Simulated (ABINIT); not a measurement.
# La: optical-spectrum calculation (part 1 of 2)

The run: optical-spectrum calculation of La (P6₃/mmc, 2 atoms in the cell). Method and program: Kohn-Sham DFT of a periodic cell, LDA, HGH LDA semicore, no spin polarisation (ABINIT 10.8.3).

The structure derives from an entry of the Crystallography Open Database.

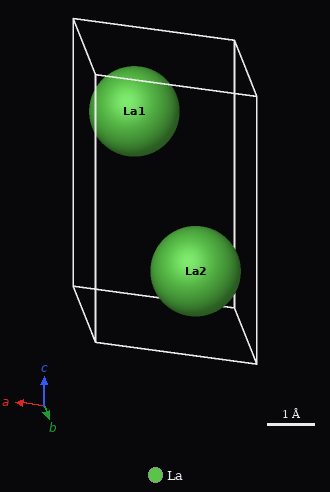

The structure as given in the input (spheres-only view of the cell of the calculation, seen at an oblique angle; atoms are numbered from 1 in the order of the input). An atom can appear more than once, as a periodic image.

## Input file
```
ndtset 3

pp_dirpath "./"
pseudos "La_sc.hgh"

acell 3.75 3.75 6.07 Angstrom
rprim
     1.0000000000     0.0000000000     0.0000000000
    -0.5000000000     0.8660254038     0.0000000000
     0.0000000000     0.0000000000     1.0000000000
ntypat 1
znucl 57
natom 2
typat 1 1
xred
            2/3            1/3            3/4
            1/3            2/3            1/4

ecut 31.0

ngkpt 12 12 8
nshiftk 1
shiftk 0.0 0.0 0.5
istwfk *1

ixc 7

occopt 7
tsmear 0.2 eV

nstep 80

iomode 3
prteig 0
prtebands 0

nband1 18
tolvrs1 1.0e-12
prtden1 1
prtwf1 0
kptopt1 1

iscf2 -3
getden2 1
nband2 27
nbdbuf2 4
tolwfr2 1.0e-12
nstep2 120
prtden2 0
kptopt2 1

optdriver3 8
wfk_task3 "wfk_optics_fullbz"
getwfk3 2
nband3 23
kptopt3 1
prtevk3 1
inclvkb3 2
```

## File optic.abi
```
&FILES
 ddkfile_1 = 'runo_DS3_1_EVK.nc',
 ddkfile_2 = 'runo_DS3_2_EVK.nc',
 ddkfile_3 = 'runo_DS3_3_EVK.nc',
 wfkfile = 'runo_DS3_WFK.nc'
/
&PARAMETERS
 broadening = 0.001837,
 domega = 0.002,
 maxomega = 0.8,
 scissor = 0.000000,
 tolerance = 0.002
/
&COMPUTATIONS
 num_lin_comp = 2,
 lin_comp = 11,33,
 num_nonlin_comp = 0
/
```

Launch command:
```bash
abinit run.abi > log 2>&1
optic optic.abi > optic.log 2>&1
```

## What the program printed
```
.Version 10.8.3 of ABINIT
 DATASET    1 : space group P6_3/m m c (#194); Bravais hP (primitive hexag.)
================================================================================
 Values of the parameters that define the memory need for DATASET  1.
     intxc =       0    ionmov =       0      iscf =       7    lmnmax =       7
     lnmax =       7     mgfft =      60  mpssoang =       4    mqgrid =    3001
     natom =       2  nloc_mem =       1    nspden =       1   nspinor =       1
    nsppol =       1      nsym =      24    n1xccc =       0    ntypat =       1
    occopt =       7   xclevel =       1
       mpw =        4140          nfft =       77760          nkpt =          76
================================================================================
================================================================================

 DATASET    2 : space group P6_3/m m c (#194); Bravais hP (primitive hexag.)
================================================================================
 Values of the parameters that define the memory need for DATASET  2.
     intxc =       0    ionmov =       0      iscf =      -3    lmnmax =       7
     lnmax =       7     mgfft =      60  mpssoang =       4    mqgrid =    3001
     natom =       2  nloc_mem =       1    nspden =       1   nspinor =       1
    nsppol =       1      nsym =      24    n1xccc =       0    ntypat =       1
    occopt =       7   xclevel =       1
       mpw =        4140          nfft =       77760          nkpt =          76
================================================================================
================================================================================

 DATASET    3 : space group P6_3/m m c (#194); Bravais hP (primitive hexag.)
================================================================================
 Values of the parameters that define the memory need for DATASET  3.
     intxc =       0    ionmov =       0      iscf =       7    lmnmax =       7
     lnmax =       7     mgfft =      60  mpssoang =       4    mqgrid =    3001
     natom =       2  nloc_mem =       1    nspden =       1   nspinor =       1
    nsppol =       1      nsym =      24    n1xccc =       0    ntypat =       1
    occopt =       7   xclevel =       1
       mpw =        4140          nfft =       77760          nkpt =          76
================================================================================
================================================================================

--------------------------------------------------------------------------------
------------- Echo of variables that govern the present computation ------------
--------------------------------------------------------------------------------
 -outvars: echo values of preprocessed input variables --------
            acell      7.0864729722E+00  7.0864729722E+00  1.1470637584E+01 Bohr
              amu      1.38905500E+02
             ecut      3.10000000E+01 Hartree
           getden1          0
           getden2          1
           getden3          0
           getwfk1          0
           getwfk2          0
           getwfk3          2
             iscf1          7
             iscf2         -3
             iscf3          7
              ixc           7
           jdtset        1    2    3
                       outvar_i_n : Printing only first  50 k-points.
         kptrlatt       12    0    0      0   12    0      0    0    8
          kptrlen      8.50376757E+01
            natom           2
            nband1         18
            nband2         27
            nband3         23
           nbdbuf1          0
           nbdbuf2          4
           nbdbuf3          0
           ndtset           3
            ngfft          36      36      60
             nkpt          76
            nstep1         80
            nstep2        120
            nstep3         80
             nsym          24
           ntypat           1
                       prtocc : prtvol=0, do not print more k-points.
                       prtocc : prtvol=0, do not print more k-points.
                       prtocc : prtvol=0, do not print more k-points.
           occopt           7
        optdriver1          0
        optdriver2          0
        optdriver3          8
           prtden1          1
           prtden2          0
           prtden3          1
        prtebands           0
           prteig           0
           prtevk1          0
           prtevk2          0
           prtevk3          1
            prtwf1          0
            prtwf2          1
            prtwf3          1
            rprim      1.0000000000E+00  0.0000000000E+00  0.0000000000E+00
                      -5.0000000000E-01  8.6602540380E-01  0.0000000000E+00
                       0.0000000000E+00  0.0000000000E+00  1.0000000000E+00
           shiftk      0.00000000E+00  0.00000000E+00  5.00000000E-01
          spgroup         194
           tolvrs1     1.00000000E-12
           tolvrs2     0.00000000E+00
           tolvrs3     0.00000000E+00
           tolwfr1     0.00000000E+00
           tolwfr2     1.00000000E-12
           tolwfr3     0.00000000E+00
           tsmear      7.34986444E-03 Hartree
            typat      1  1
         wfk_task1          0
         wfk_task2          0
         wfk_task3          7
                       outvars : Printing only first  50 k-points.
           xangst      1.8750000000E+00  1.0825317547E+00  4.5525000000E+00
                      -1.5718794671E-17  2.1650635095E+00  1.5175000000E+00
            xcart      3.5432364861E+00  2.0456885391E+00  8.6029781882E+00
                      -2.9704216958E-17  4.0913770782E+00  2.8676593961E+00
             xred      6.6666666667E-01  3.3333333333E-01  7.5000000000E-01
                       3.3333333333E-01  6.6666666667E-01  2.5000000000E-01
            znucl       57.00000

================================================================================

 chkinp: Checking input parameters for consistency, jdtset=   1.

 chkinp: Checking input parameters for consistency, jdtset=   2.

 chkinp: Checking input parameters for consistency, jdtset=   3.

================================================================================
== DATASET  1 ==================================================================

--- !DatasetInfo
iteration_state: {dtset: 1, }
dimensions: {natom: 2, nkpt: 76, mband: 18, nsppol: 1, nspinor: 1, nspden: 1, mpw: 4140, }
cutoff_energies: {ecut:  31.0, pawecutdg:  -1.0, }
electrons: {nelect:   2.20000000E+01, charge:   0.00000000E+00, occopt:   7.00000000E+00, tsmear:   7.34986444E-03, }
meta: {optdriver: 0, ionmov: 0, optcell: 0, iscf: 7, paral_kgb: 0, }
...

 Exchange-correlation functional for the present dataset will be:
  LDA: Perdew-Wang 92 LSD fit to Ceperley-Alder data - ixc=7
  J.P.Perdew and Y.Wang, PRB 45, 13244 (1992)

 Real(R)+Recip(G) space primitive vectors, cartesian coordinates (Bohr,Bohr^-1):
 R(1)=  7.0864730  0.0000000  0.0000000  G(1)=  0.1411139  0.0814722  0.0000000
 R(2)= -3.5432365  6.1370656  0.0000000  G(2)=  0.0000000  0.1629443  0.0000000
 R(3)=  0.0000000  0.0000000 11.4706376  G(3)=  0.0000000  0.0000000  0.0871791
 Unit cell volume ucvol=  4.9885974E+02 bohr^3
 Angles (23,13,12)=  9.00000000E+01  9.00000000E+01  1.20000000E+02 degrees

 getcut: wavevector=  0.0000  0.0000  0.0000  ngfft=  36  36  60
         ecut(hartree)=     31.000   => boxcut(ratio)=   2.02687

--- Pseudopotential description ------------------------------------------------
- pspini: atom type   1  psp file is ./La_sc.hgh
  57.00000  11.00000     10605                znucl, zion, pspdat
    3    1    3    0      2001   0.00000      pspcod,pspxc,lmax,lloc,mmax,r2well

 pspatm : COMMENT -
  the projectors are not normalized,
  so that the KB energies are not consistent with
  definition in PRB44, 8503 (1991).
  However, this does not influence the results obtained hereafter.

   2.51362601E+03                                ecore*ucvol(ha*bohr**3)
--------------------------------------------------------------------------------

================================================================================

--- !BeginCycle
iteration_state: {dtset: 1, }
solver: {iscf: 7, nstep: 80, nline: 4, wfoptalg: 0, }
tolerances: {tolvrs: 1.00E-12, }
...

     iter   Etot(hartree)      deltaE(h)  residm     vres2
 ETOT  1  -63.241256944258    -6.324E+01 7.015E-02 1.289E+03
 ETOT  2  -63.495357864987    -2.541E-01 1.997E-02 3.835E-01
 ETOT  3  -63.495469179399    -1.113E-04 7.288E-03 9.747E-03
 ETOT  4  -63.495475313698    -6.134E-06 5.230E-03 1.257E-04
 ETOT  5  -63.495475787724    -4.740E-07 3.662E-03 2.148E-06
 ETOT  6  -63.495475834198    -4.647E-08 2.495E-03 5.497E-07
 ETOT  7  -63.495475839472    -5.273E-09 9.226E-04 1.649E-08
 ETOT  8  -63.495475840085    -6.134E-10 1.891E-03 7.650E-09
 ETOT  9  -63.495475840165    -7.960E-11 3.432E-04 4.883E-11
 ETOT 10  -63.495475840175    -1.039E-11 6.197E-04 3.552E-11
 ETOT 11  -63.495475840176    -8.598E-13 3.559E-04 6.485E-12
 ETOT 12  -63.495475840177    -7.248E-13 2.055E-04 5.798E-13

 At SCF step   12       vres2   =  5.80E-13 < tolvrs=  1.00E-12 =>converged.

 Cartesian components of stress tensor (hartree/bohr^3)
  sigma(1 1)=  6.90179691E-05  sigma(3 2)=  0.00000000E+00
  sigma(2 2)=  6.90179687E-05  sigma(3 1)=  0.00000000E+00
  sigma(3 3)=  5.04478902E-05  sigma(2 1)=  0.00000000E+00

--- !ResultsGS
iteration_state: {dtset: 1, }
comment   : Summary of ground state results
lattice_vectors:
- [  7.0864730,   0.0000000,   0.0000000, ]
- [ -3.5432365,   6.1370656,   0.0000000, ]
- [  0.0000000,   0.0000000,  11.4706376, ]
lattice_lengths: [   7.08647,    7.08647,   11.47064, ]
lattice_angles: [ 90.000,  90.000, 120.000, ] # degrees, (23, 13, 12)
lattice_volume:   4.9885974E+02
convergence: {deltae: -7.248E-13, res2:  5.798E-13, residm:  2.055E-04, diffor: null, }
etotal    :  -6.34954758E+01
entropy   :   0.00000000E+00
fermie    :   1.80301851E-01
cartesian_stress_tensor: # hartree/bohr^3
- [  6.90179691E-05,   0.00000000E+00,   0.00000000E+00, ]
- [  0.00000000E+00,   6.90179687E-05,   0.00000000E+00, ]
- [  0.00000000E+00,   0.00000000E+00,   5.04478902E-05, ]
pressure_GPa:  -1.8485E+00
xred      :
- [  6.6667E-01,   3.3333E-01,   7.5000E-01, La]
- [  3.3333E-01,   6.6667E-01,   2.5000E-01, La]
cartesian_forces: # hartree/bohr
- [  2.84977298E-29,  -2.74219532E-29,  -0.00000000E+00, ]
- [ -2.84977298E-29,   2.74219532E-29,  -0.00000000E+00, ]
force_length_stats: {min:   3.95485034E-29, max:   3.95485034E-29, mean:   3.95485034E-29, }
...

 Integrated electronic density in atomic spheres:
```
